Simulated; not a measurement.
# Sr₂TiP₂O₉: what the fields show

Sr₂TiP₂O₉, 56 atoms, a = 7.27 Å, b = 15.63 Å, c = 6.65 Å, α = 90.00°, β = 120.54°, γ = 90.00°.

Space group Cc; a structure from a database of computed crystals, not necessarily the ambient phase; computed without spin polarisation.

These are results of an electronic-structure code, DFT LDA, scalar-relativistic, plane waves, PAW, not measurements.

The density is the valence pseudo-density of a PAW calculation; it isn't the true density close to the nuclei.

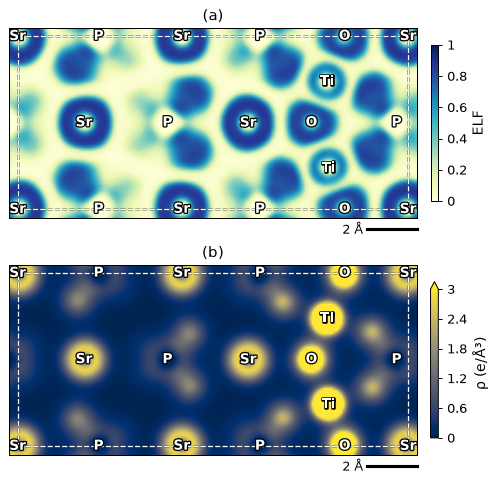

Figure 1. (a) electron localisation function; (b) valence charge density (pseudo) on the (101̄) plane of the conventional cell.

Q: Read the bonding off the picture.

A: The plane passes through Sr, Ti, P and O nuclei.
Atoms just off the plane (O, 0.6 Å away) can leave unmarked features too.
Ti–O (1.77 Å): ρ at the midpoint is about 1.2 e/Å³; the ELF peaks at about 0.80 in the valence shell of O, 0.5 Å from its nucleus, and is about 0.25 at the midpoint (no localised pair shows between them).
Ti–O (1.94 Å): ρ is about 0.74 e/Å³ halfway; the ELF peaks at about 0.80 in the valence shell of O, 0.6 Å from its nucleus, and drops to about 0.20 between the two atoms: no shared electron pair shows on this line.
Sr–O (2.54 Å): ρ is about 0.23 e/Å³ halfway; the ELF peaks at about 0.85 in the valence shell of O, 0.7 Å from its nucleus, and drops to about 0.05 between the two atoms: an ionic contact with no shared pair.
Between the atoms the lowest density in this plane is 0.03 e/Å³.
The features right at Sr and Ti lie inside the PAW spheres, where the map follows smoothed inner orbitals and isn't to be read closely.

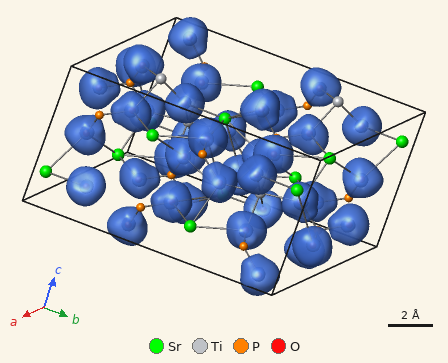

Figure 2. Isosurface of the electron localisation function at 0.65 (blue), seen at an oblique angle. Only the valence region is drawn (cores and ρ < 0.01 e/Å³ removed). Sticks mark near contacts.

Q: Where are the electrons localised?

A: At this value the surface marks out 32 regions on O in which the atom's valence shell and bonds are merged and four regions wrapped around O (the valence shell of each), counted in one cell of 56 atoms. Regions shared between cells count once. Profiles from the grid: P–O (1.51 Å): the ELF peaks at about 0.85 between the atoms, as expected for a polar covalent bond.

Q: Metal or insulator at this level of theory?

A: It is gapped, with a Kohn–Sham gap of 2.9 eV on the k-point mesh (the band edges may lie off the mesh, which would make the gap smaller).

Time and hardware: the LDA single point behind this (28 atoms in its input) took 4.7 min of wall time on 8 threads of Arm Neoverse V1, with a peak memory of 4.5 GiB. The command was `dft run input.yaml --threads 8 --pin off --max-ram 22528MiB --backend cpu --events-out ev --progress --plain --runs-dir out`. The host was shared with other jobs. The program was a development build.
